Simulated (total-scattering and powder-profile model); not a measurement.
# How far must one measure? G(r) of Na₃P and the range of Q

Na₃P in the hexagonal space group P6₃/mmc; a = 4.980 Å and c = 8.797 Å. G(r) was computed from the structure for neutrons, with the data cut at Q = 12 and 25 Å⁻¹.

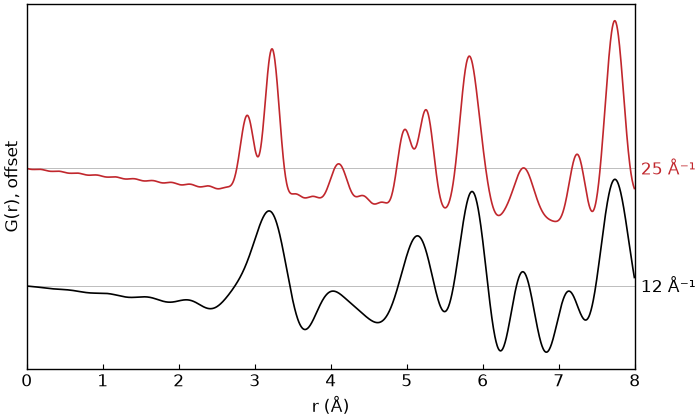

Two distances can be told apart only if they differ by about π/Q_max, which is 0.26 Å at 12 Å⁻¹ and 0.13 Å at 25 Å⁻¹. Thermal motion sets another limit: the pairs at the first distance alone give a peak about 0.20 Å wide, however far the data go. The cut also leaves ripples around every peak, with a period of about 2π/Q_max, 0.52 Å in the lowest curve. They are no distances, though they look like small peaks.
